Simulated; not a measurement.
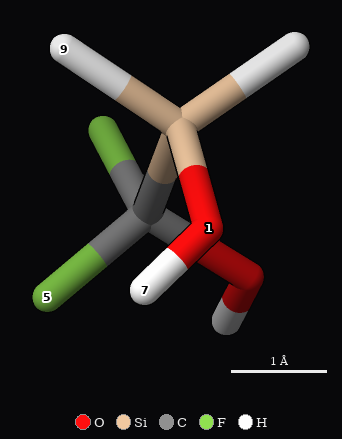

**Figure 1.** The structure as given in the input (stick view, seen at an oblique angle; atoms are numbered from 1 in the order of the input).

## Run report: CH4F2O2Si, single-point calculation

System: CH4F2O2Si.
Method: UKS r2SCAN/aug-cc-pVDZ.

Some settings of this run were made unusual or wrong on purpose. The geometry comes from this level: PBE0-D4/def2-TZVP.

**Log**
```
Functional definition: r2SCAN
  name "r2SCAN"
  cite "Furness, Kaplan, Ning, Perdew & Sun, J. Phys. Chem. Lett. 11, 8208 (2020) doi:10.1021/acs.jpclett.0c02405"
  cite "Furness, Kaplan, Ning, Perdew & Sun, J. Phys. Chem. Lett. 11, 9248 (2020) doi:10.1021/acs.jpclett.0c03077"
  parent r2scan
  parameter k0 = 0.174
  parameter k1 = 0.065
  parameter a1 = 4.9479
  exchange = r2scan_x(k0 = k0, k1 = k1, a1 = a1)
  correlation = r2scan_c
1527 factors; their error is unknown
mean field evaluation 1: about -18495.7867 eV, gradient 5.2e1 eV
mean field evaluation 2: about -18471.9232 eV, gradient 9.3e1 eV
mean field evaluation 4: about -18504.6026 eV, gradient 5.0e0 eV
mean field evaluation 8: about -18440.9520 eV, gradient 1.0e2 eV
mean field evaluation 16: about -18518.3341 eV, gradient 1.9e1 eV
mean field evaluation 32: about -18553.2059 eV, gradient 6.1e0 eV
mean field evaluation 64: about -18545.2985 eV, gradient 2.0e1 eV
mean field evaluation 96: about -18549.0305 eV, gradient 7.5e0 eV
a density is far from that of the atoms, so the factors are made again for it
2058 factors; integrals over basis functions are off by at most 1.1e-4 eV
mean field evaluation 128: about -18271.1009 eV, gradient 1.4e2 eV
mean field evaluation 160: about -18554.7182 eV, gradient 2.1e-2 eV
mean field -18554.71820117 eV, -681.8733170532 hartree, gradient 2.4e-5 eV, S^2 4.321155; 0 other end points of the search recorded, 0 dependent functions left out
reference -18554.71823251 eV, -681.8733182050 hartree; 29, 29 occupied and 149, 149 virtual orbitals, 2058 factors
Total energy: -18554.71823251 eV, -681.8733182050 hartree
```

This output came from the following input.

**Input**
```yaml
crystal:
  periodic: [false, false, false]
  atoms:
    - {symbol: O, position_ang: [-1.059272, -1.747070, 0.380529]}
    - {symbol: Si, position_ang: [-0.168313, -0.512699, 0.981681]}
    - {symbol: C, position_ang: [0.346286, 0.685019, -0.437811]}
    - {symbol: O, position_ang: [1.188605, 0.112195, -1.321978]}
    - {symbol: F, position_ang: [-0.783616, 1.129912, -1.091852]}
    - {symbol: F, position_ang: [0.905804, 1.825435, 0.076992]}
    - {symbol: H, position_ang: [-1.865829, -1.533334, -0.091323]}
    - {symbol: H, position_ang: [1.044865, -1.096125, 1.587644]}
    - {symbol: H, position_ang: [-0.921557, 0.334958, 1.938428]}
    - {symbol: H, position_ang: [1.396328, 0.750509, -2.019209]}
basis:
  gaussian: {orbitals: aug-cc-pVDZ, final_grid: {core_spheres: 1, valence_spheres: 1, degree: 1}}
magnetization: {spin_polarized: true, initial_magnetization: 0}
hamiltonian: {xc: {name: r2SCAN}}
```

Launch command:
```bash
dft run in.yaml --threads 4 --pin off --events-out ev --progress --plain --max-ram 10444MiB
```

**Outcome**

- outcome: converged
- total energy: −18554.7182 eV
- ⟨S²⟩: 4.321
- SCF solution under orbital rotations: stable
- hardware: 4 threads of Arm Neoverse V2, 23 GiB of memory available, shared host
- wall time: 29 s (CPU time 1.8 min)
- peak memory: 0.62 GiB

**What went wrong**

This input holds a deliberate fault: grid. The program still converged, but the numbers can't be taken as results for the intended system. ⟨S²⟩ is 4.32 against 0.00 for a pure state: the solution is spin-contaminated.
